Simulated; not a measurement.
# The (100) face of CsCl-type SnSb (slab Sn3Sb2): surface electronic structure, part 3 of 4

How far below the vacuum do the levels of the (100) face of CsCl-type SnSb (slab Sn3Sb2) lie, and where along the normal do they sit? Spin–orbit coupling is left out of the bands unless a step names it.

DFT, LDA, plane-wave PAW, default files, scalar-relativistic.

So far, work function, upper face (eV): step 3 (relaxing the atoms) 4.20.

## 4. Bands by layer

This is the main run. States are solved along the surface zone's path and weighed by where they lie along the normal, since photoemission sees the top layers.

Contents of input.yaml:

```yaml
crystal:
  lattice:
    - [3.502, 0.0, 0.0]
    - [0.0, 3.502, 0.0]
    - [0.0, 0.0, 23.004]
  atoms:
    - { symbol: Sn, position: [0.5, 0.5, 0.6674869015] }
    - { symbol: Sb, position: [1.0, 1.0, 0.588226273] }
    - { symbol: Sn, position: [0.5, 0.5, 0.5] }
    - { symbol: Sb, position: [1.0, 1.0, 0.411773727] }
    - { symbol: Sn, position: [0.5, 0.5, 0.3325130985] }
kpoints:
  mp_grid: { grid: [10, 10, 1] }
scf:
  occupations: { method: fermi_dirac, width: 0.05 }
  n_extra_bands: 9
hamiltonian:
  xc: lda
  pseudopotentials: { kind: paw }
output:
  forces: true
  write_potential: true
  volumetric_format: []
  efg: { contact_densities: true }
  dos:
    projected: true
    de: 0.05
    e_range: [-30, 12]
    method: { smearing: { sigma: 0.15, scheme: gaussian } }
  eigenstates:
    kpoints:
      - [0.5, 0.5, 0.0]
      - [0.475, 0.475, 0.0]
      - [0.45, 0.45, 0.0]
      - [0.425, 0.425, 0.0]
      - [0.4, 0.4, 0.0]
      - [0.375, 0.375, 0.0]
      # [... 40 more points ...]
      - [0.5, 0.42857143, 0.0]
      - [0.5, 0.46428571, 0.0]
    e_range: [-8.0, 4.0]
    unfold:
      supercell_matrix: [[1, 0, 0], [0, 1, 0], [0, 0, 1]]
      layers:
        axis: 3
        edges: [0.15863, 0.43383, 0.43393, 0.56607, 0.56617, 0.841369]
```

Launch:

```
> dft run input.yaml --threads 4 --pin off --max-ram 8192MiB --backend cpu --events-out ev --progress --plain --runs-dir out
```

Numbers of over 12 decimals in the logs are rounded to 6 here.

The program printed:

```text
[...]
Crystal: 5 atoms, lattice volume = 282.121 Å³
Basis set: ecut = 420 eV, 5497 PW (Γ)
Bands: 45, of which v1, the nominal top of the filled ones, is band 36 counted from 1 (35 counted from 0)
Symmetry: 16 space group operations
[...]
k-points: 21 of 100
[...]
SCF iter   1: F=—  HF=-30309.008088 eV  |F-HF|=—  |Δ(HF+E_count)|=         —  Δρ=5.11e-3  dr2=2.02e-1  ethr=1.77e-3  ⟨swp⟩=9.5  Hψ=4563  notcnv=0  defer=7
[...]
SCF iter   7: F=-30308.978666 eV  HF=-30308.978666 eV  |F-HF|=6.82e-9  |Δ(HF+E_count)|=   1.44e-7  Δρ=1.99e-6  dr2=8.89e-9  ethr=1.39e-10  ⟨swp⟩=21.7  Hψ=8179  notcnv=0
SCF 1 converged in 7 iterations: F = -30308.978666 eV  dr2 = 8.89e-9
[...]
SCF converged after 7 iterations
Free energy (F): -30308.978666 eV
[...]
Internal energy: -30308.961276 eV  (E = F + TS)
E sigma→0 (E₀):  -30308.969971 eV
Entropy (-TS):   -0.017390 eV (-3.478 meV/atom)
Fermi energy:    3.114881 eV
[...]
--- Forces (eV/Å), atoms counted from 1 ---
  atom   1  Sn     0.00000000     0.00000000    -0.09477734
  atom   2  Sb     0.00000000     0.00000000     0.23144659
  atom   3  Sn     0.00000000    -0.00000000     0.00000000
  atom   4  Sb     0.00000000     0.00000000    -0.23144659
  atom   5  Sn     0.00000000     0.00000000     0.09477734
  max |Σ_I F_I| component: 3.16e-30 eV/Å
[...]
atom   1  Sn V_zz =    -3.541766   η = 0.0000   by run symmetry: allowed
            electrostatic potential = -8165.146786 V   contact ρ = 1231521.238179 e/Å³
  atom   2  Sb V_zz =    -4.521116   η = 0.0000   by run symmetry: allowed
            electrostatic potential = -8401.856333 V   contact ρ = 1344787.004608 e/Å³
  atom   3  Sn V_zz =    +5.994607   η = 0.0000   by run symmetry: allowed
            electrostatic potential = -8165.160488 V   contact ρ = 1231521.346449 e/Å³
  atom   4  Sb V_zz =    -4.521116   η = 0.0000   by run symmetry: allowed
            electrostatic potential = -8401.856333 V   contact ρ = 1344787.004608 e/Å³
  atom   5  Sn V_zz =    -3.541766   η = 0.0000   by run symmetry: allowed
            electrostatic potential = -8165.146786 V   contact ρ = 1231521.238179 e/Å³
--- Band table (eV; the first three rows and the last of 21) ---
  k-point 0: bands = [... 32 lower, 2.6676, 2.7786, 3.4104, 3.4104, 4.3121, 6.1952, 6.1952, 6.2092, ... 5 higher]
  k-point 1: bands = [... 32 lower, 2.0368, 2.8006, 3.3722, 3.5298, 4.5852, 5.1923, 6.3058, 6.4514, ... 5 higher]
  k-point 2: bands = [... 32 lower, 1.5486, 2.2243, 3.1932, 3.8781, 4.2876, 4.6040, 5.9068, 6.6218, ... 5 higher]
  k-point 20: bands = [... 32 lower, -1.2538, -1.2538, 1.2101, 1.2101, 1.4185, 2.4048, 2.8691, 3.3108, ... 5 higher]
```

Run time: 20 s. Hardware: 4 threads of Arm Neoverse N1, shared host; peak memory 0.88 GiB.

Numbers from this step:

```
free energy                                    : -30308.9787 eV
energy at zero smearing                        : -30308.9700 eV
smearing term TS                               : 0.01739 eV
Fermi energy                                   : 3.115 eV
share of occupied states in no projected shell : 0.0034 of the occupied states in the window
DOS at the Fermi level                         : 2.318 states/eV/cell
work function, upper face                      : 4.131 eV
work function, lower face                      : 4.131 eV
```

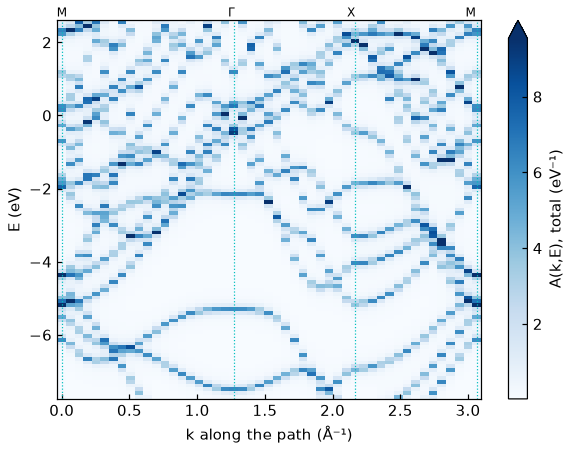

A(k,E), total over k along the path and E. Zero: Fermi level.

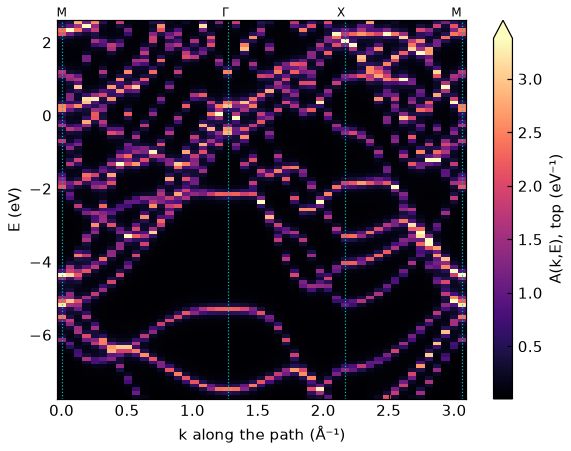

A(k,E), top over k along the path and E. Zero: Fermi level.

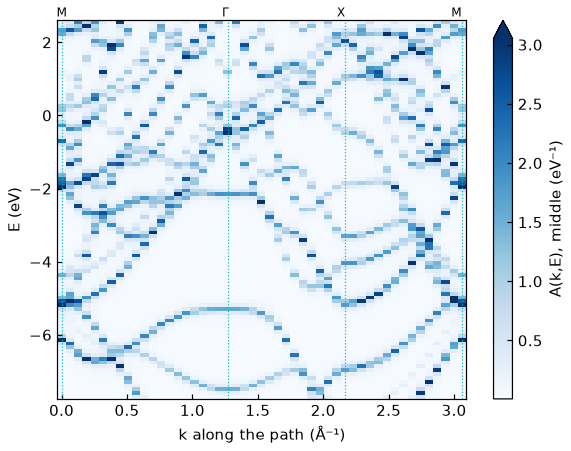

A(k,E), middle over k along the path and E. Zero: Fermi level.

Peaks of A(k,E) at the labelled points: for each region the eleven nearest the zero at most, each over 6 % of that point's highest, and the highest may be left out; weight and spread sum the levels within three half widths or 0.3 eV, so near peaks share levels. Peaks of the spectral function, the first 40 of 78 rows:

```csv
point,weight on,E (eV),A (1/eV),weight near the peak,rms spread of levels (eV)
M,total,-5.16,13.77,3,0.06
M,total,-5.04,8.284,3,0.06
M,total,-4.36,12.48,2,0
M,total,-1.9,13.02,3,0.098
M,total,-1.7,7.097,3,0.098
M,total,-0.72,6.29,1,0
M,total,-0.24,6.557,1,0
M,total,0.2,12.79,2,0
M,total,1.14,6.404,1,0
M,total,2.3,12.41,2,0
M,top,-5.16,4.212,0.93,0.061
M,top,-5.04,2.671,0.93,0.061
M,top,-4.36,5.453,0.876,0
M,top,-1.9,3.731,0.833,0.096
M,top,-1.7,1.861,0.833,0.096
M,top,-0.72,1.851,0.293,0
M,top,-0.24,2.042,0.309,0
M,top,0.2,5.209,0.816,0
M,top,1.14,3.028,0.474,0
M,top,2.3,4.525,0.73,0
M,middle,-5.16,5.337,1.138,0.059
M,middle,-5.04,2.939,1.138,0.059
M,middle,-4.36,1.565,0.247,0
M,middle,-1.9,5.559,1.334,0.1
M,middle,-1.7,3.373,1.334,0.1
M,middle,-0.72,2.584,0.413,0
M,middle,-0.24,2.468,0.382,0
M,middle,0.2,2.364,0.366,0
M,middle,1.14,0.346,0.051,0
M,middle,2.3,3.351,0.54,0
Γ,total,-7.5,6.302,1,0
Γ,total,-5.3,6.334,1,0
Γ,total,-2.16,6.357,1,0
Γ,total,-0.44,13.74,3,0.052
Γ,total,-0.34,8.698,3,0.052
Γ,total,0.3,12.76,2,0
Γ,total,1.2,6.424,1,0
Γ,top,-7.5,2.388,0.379,0
Γ,top,-5.3,2.34,0.369,0
Γ,top,-2.16,2.244,0.353,0
```

The DOS has structure finer than the step of the table below, so its rows give means over 2.5 eV, whole bins alone (the curve runs from -30.0 to 2.33 eV). Peaks (eV: height): total -28.98: 65.0, -21.57: 101; Sn 5p -1.18: 1.64, -0.68: 1.64, 0.42: 2.54, 2.23: 2.25; Sb 5p -3.98: 1.40, -3.27: 1.63, -1.77: 1.34, -1.18: 1.52; Sn 5s -8.78: 0.635, -6.97: 2.05, -5.67: 0.778, -2.38: 0.721; Sb 5s -11.57: 0.705, -10.18: 0.807, -9.78: 1.07, -9.28: 0.862.

Table of DOS by E, zero at the Fermi level; means over each step; values in states/eV/cell:

```csv
E (eV),total,Sn 5p,Sb 5p,Sn 5s,Sb 5s,Sn 4d,Sb 4d
-27.5,0.107,6.3e-5,1.1e-5,1.4e-5,1.1e-6,0,0.107
-25.0,0,0,0,0,0,0,0
-22.5,11.9,0.00378,0.0105,6.7e-4,0.00353,11.9,9.0e-4
-20.0,0.113,3.5e-5,6.7e-5,6.6e-6,1.5e-5,0.113,0
-17.5,0,0,0,0,0,0,0
-15.0,0,0,0,0,0,0,0
-12.5,0.488,0.105,0.0379,0.119,0.226,4.0e-4,0
-10.0,1.17,0.224,0.147,0.199,0.595,0.00307,3.1e-4
-7.5,1.96,0.181,0.356,1.08,0.331,0.00281,0.00137
-5.0,1.34,0.435,0.458,0.345,0.0871,0.00190,7.4e-4
-2.5,2.58,1.06,1.02,0.328,0.112,0.00407,0.00150
0.0,2.84,1.58,0.911,0.139,0.106,0.00350,0.00210
```

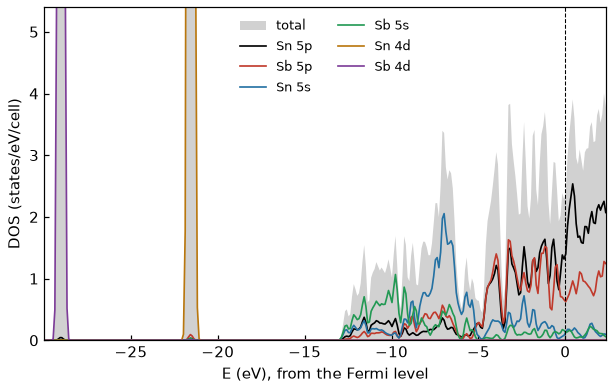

DOS, plotted against E. The peaks of deep states run off the scale.

Sums over each group's atoms; a table of it gives point samples, which can step over narrow peaks. The DOS of the group by E, zero at the Fermi level; 7 of 15 lines; values in states/eV:

```csv
E (eV),layer 2: Sb 5p,other layers: Sb 5p,layer 1: Sn 5p,other layers: Sn 5p,layer 3: Sn 5p,layer 3: Sn 5s,layer 1: Sn 5s
-15,0,0,0,0,0,0,0
-10,0.0495,0.0495,0.0830,0.0830,0.107,0.0140,0.0407
-5,0.128,0.128,0.0573,0.0573,0.132,0.0318,0.0259
0,0.332,0.332,0.539,0.539,0.442,0.0593,0.0314
```

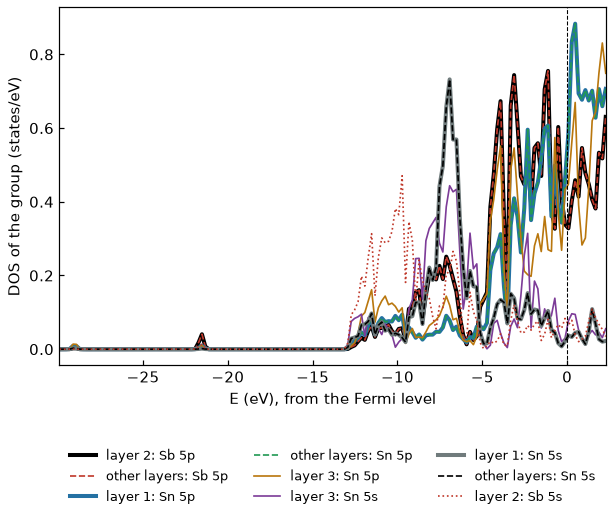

DOS of the group against E.

Simulated valence spectra by photon energy, shown to 13 eV, since a deeper line would dwarf them at some energies; the 100 % can be that line's tail at the edge; this run's widths, added to any smearing of the DOS itself: Gaussian 0.45 eV, Lorentzian 0.2 eV plus 0.05 an eV of depth. Table of intensity by binding energy, zero at the Fermi level; values in % of the maximum within 13 eV:

```csv
binding energy (eV),21.2 eV,40.8 eV,600 eV,1486.7 eV,5950 eV
0,40.7,41.9,37.6,38.3,27.5
2,83.9,88.6,80.1,83.8,66.1
4,71.4,73.5,68.9,71.0,53.9
6,12.9,39.8,59.0,57.5,55.5
8,21.3,49.3,71.0,69.2,64.5
10,13.0,40.1,63.9,59.7,52.9
12,-,34.7,55.1,47.2,35.2
```

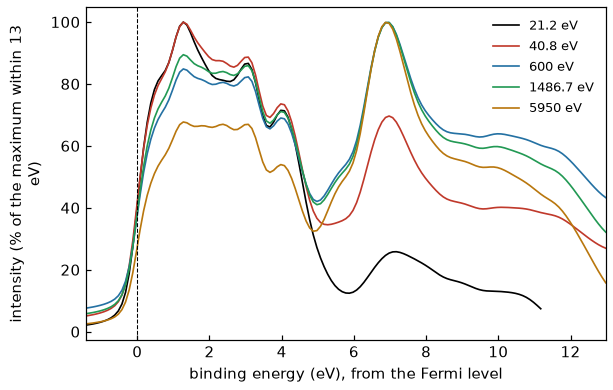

Intensity, plotted against binding energy.

Maxima picked by a test of local sharpness, so broad peaks and shoulders can be missing; peaks within 0.45 eV of a curve's cut are left out. Valence peaks, by row:

```csv
photon energy (eV),binding energy (eV),height (% of the maximum within 13 eV),main shell,its share (%)
21.2,7.15,25.84,Sb 5p,70.93
21.2,4,71.67,Sb 5p,62.19
21.2,3.05,86.82,Sb 5p,60.9
21.2,1.3,100,Sb 5p,55.42
40.8,21.55,3358,Sn 4d,99.97
40.8,6.95,69.64,Sn 5s,49.3
40.8,4,73.69,Sb 5p,45.5
40.8,3.05,88.84,Sb 5p,44.77
40.8,1.3,100,Sn 5p,44.96
600,29,2511,Sb 4d,98.6
600,21.55,4315,Sn 4d,99.23
600,10,63.9,Sb 5s,44.22
600,6.95,100,Sn 5s,54.1
600,4,69.1,Sb 5p,36.93
600,3.05,82.39,Sb 5p,36.75
600,2.35,80.52,Sb 5p,32.16
600,1.3,84.89,Sb 5p,37.38
1487,29,1697,Sb 4d,98.68
1487,21.55,2736,Sn 4d,99.17
1487,9.95,59.78,Sb 5s,50.44
1487,6.95,100,Sn 5s,56.13
1487,4,71.21,Sb 5p,40.72
1487,3.05,86.04,Sb 5p,39.98
1487,2.35,84.03,Sb 5p,35.01
1487,1.3,89.49,Sb 5p,40.28
5950,29,324.1,Sb 4d,98.68
5950,21.55,494.3,Sn 4d,98.96
5950,6.9,100,Sn 5s,65.18
5950,4,54.02,Sb 5p,38.53
5950,3.05,67.07,Sb 5p,36.81
5950,2.35,66.98,Sb 5p,31.52
5950,1.3,67.76,Sb 5p,38.19
```

The planar mean, electrostatic potential oscillates, so the rows of the table below give means over windows of 2.5 Å about each position, cut where the curve ends. Its maxima inside the range that stand out by 2 % of the span (Å: eV): 7.6: -1.43, 10.5: -2.48, 11.5: -1.43, 12.5: -2.48, 15.4: -1.43. Its minima: 7.2: -2.91, 9.5: -7.26, 10.9: -3.71, 12.1: -3.71, 13.5: -7.26, 15.8: -2.91.

From the Fermi level. Table of planar mean, electrostatic potential by z; means over each step:

```csv
z (Å),"planar mean, electrostatic potential (eV)"
0.0,4.13
2.5,4.13
5.0,3.92
7.5,-2.08
10.0,-4.95
12.5,-4.07
15.0,-3.63
17.5,3.39
20.0,4.13
22.5,4.13
```

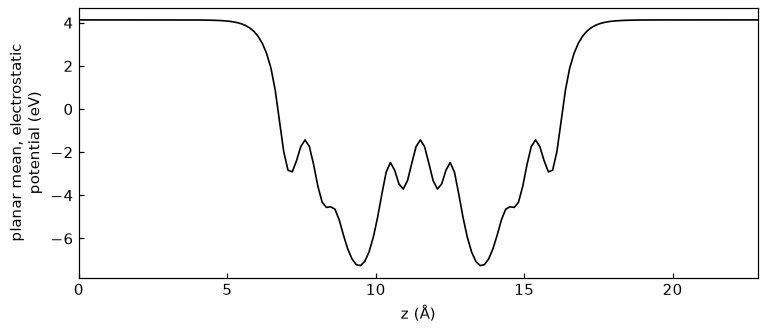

Planar mean, electrostatic potential against z.

Sums over each group's atoms; left-over states aren't shared out by site. Site centres, by row:

```csv
group,element,shell,occupied states,centre of occupied part (eV),centre up to the window's top (eV)
layer 1,Sn,5s,1.797,-6.479,-6.076
layer 1,Sn,5p,2.184,-3.441,-1.41
layer 1,Sn,4d,9.995,-21.52,-21.51
layer 2,Sb,5s,1.769,-8.458,-7.756
layer 2,Sb,5p,3.129,-3.838,-2.482
layer 2,Sb,4d,9.996,-29.01,-29
layer 3,Sn,5s,1.779,-6.478,-5.985
layer 3,Sn,5p,2.246,-4.338,-2.199
layer 3,Sn,4d,9.995,-21.55,-21.54
other layers,Sb,5s,1.769,-8.458,-7.756
other layers,Sb,5p,3.129,-3.838,-2.482
other layers,Sb,4d,9.996,-29.01,-29
other layers,Sn,5s,1.797,-6.479,-6.076
other layers,Sn,5p,2.184,-3.441,-1.41
other layers,Sn,4d,9.995,-21.52,-21.51
```

Recipe: projected DOS times atomic cross section and asymmetry factor (linear light, 0° from the polarisation), occupied states only, Fermi edge at 20 K, a Lorentzian width of 0.2 eV growing by 0.05 eV per eV of binding energy, and a resolution of 0.45 eV. Each atom is damped by exp[−depth/(λ cos θ)], θ = 45° from the normal, λ from the universal curve. Curves are cut 10 eV under the photon energy, above any shell that the free atom's threshold puts out of reach, or at the lower edge of the window: 11.2 eV at 21.2 eV, 27.9 eV at 40.8 eV, 30 eV at 600 eV, 30 eV at 1486.7 eV and 30 eV at 5950 eV. Matrix elements of the solid and inelastic losses aren't modelled, nor non-dipole terms, which matter above 3 keV.

Share of each shell in the spectrum's area (%), by photon energy:

```csv
shell,21.2 eV,40.8 eV,600 eV,1486.7 eV,5950 eV
Sn 5s,0.0,1.7,1.5,2.3,11.0
Sn 5p,41.7,2.7,0.9,1.5,4.4
Sn 4d,0.0,91.7,60.9,57.7,42.9
Sb 5s,0.1,0.9,1.1,1.8,8.6
Sb 5p,58.2,2.9,1.1,1.9,5.7
Sb 4d,0.0,0.0,34.4,34.8,27.4
```

Cross sections used, in Mb an electron:

```csv
shell,21.2 eV,40.8 eV,600 eV,1486.7 eV,5950 eV
Sn 5s,0.0091,0.048,0.0029,6.1e-4,4.4e-5
Sn 5p,0.64,0.081,0.0017,3.7e-4,1.7e-5
Sn 4d,-,1.2,0.029,0.0037,5.0e-5
Sb 5s,0.016,0.051,0.0034,7.3e-4,5.3e-5
Sb 5p,0.97,0.11,0.0022,5.0e-4,2.4e-5
Sb 4d,-,-,0.033,0.0043,6.1e-5
```

Regions along c: top from 13.0 to 19.4 Å, middle from 10.0 to 13.0 Å.

States with weight above 0.08 nearest the zero at M of the zone, within the window kept, -8.0 to 2.6 eV (levels that the program groups as degenerate share a row):

```csv
E (eV),"weight, total","weight, top","weight, middle"
-5.16,2.00,0.60,0.79
-5.04,1.00,0.33,0.35
-4.37,2.00,0.88,0.25
-1.91,2.00,0.57,0.85
-1.70,1.00,0.26,0.48
-0.71,1.00,0.29,0.41
-0.25,1.00,0.31,0.38
0.20,2.00,0.82,0.37
1.14,1.00,0.47,0.05
2.29,2.00,0.73,0.54
```

States with weight above 0.08 nearest the zero at Γ of the zone, within the window kept, -8.0 to 2.6 eV (levels that the program groups as degenerate share a row):

```csv
E (eV),"weight, total","weight, top","weight, middle"
-7.50,1.00,0.38,0.24
-5.30,1.00,0.37,0.26
-2.16,1.00,0.35,0.29
-0.45,2.00,0.62,0.75
-0.34,1.00,0.34,0.32
0.29,2.00,0.86,0.27
1.20,1.00,0.40,0.20
```

States with weight above 0.08 nearest the zero at X of the zone, within the window kept, -8.0 to 2.6 eV (levels that the program groups as degenerate share a row):

```csv
E (eV),"weight, total","weight, top","weight, middle"
-6.93,1.00,0.30,0.39
-5.15,1.00,0.27,0.47
-4.05,1.00,0.35,0.29
-3.32,1.00,0.36,0.27
-1.88,1.00,0.42,0.16
-0.44,1.00,0.36,0.27
1.04,1.00,0.34,0.31
2.00,1.00,0.40,0.21
2.04,1.00,0.36,0.27
2.28,1.00,0.40,0.21
```

The largest force component on a free atom is 0.231 eV/Å, so the geometry isn't quite at rest for these settings. The work function differs by 0.07 eV from that of the relaxation's coarser mesh, a measure of the mesh error. At the Fermi level the DOS is 2.32 states/eV a cell, and on the broadened curves Sn 5p holds 59 % of the total there.

[end of part 3 of 4]

[Logs are printed without paths, hosts, clocks, repeated set-up lines and the standing remarks that a program may print on its own settings, such as how far it seeks lower states.]

[Hosts, paths, dates, database ids (printed as entryN), source tags and the programs' standing remarks are cut or masked in the printed files.]

[Maps of the electrostatic potential energy from the program leave out the sawtooth potential of an applied field or a dipole correction, so their vacuum need not be flat; work functions include it.]
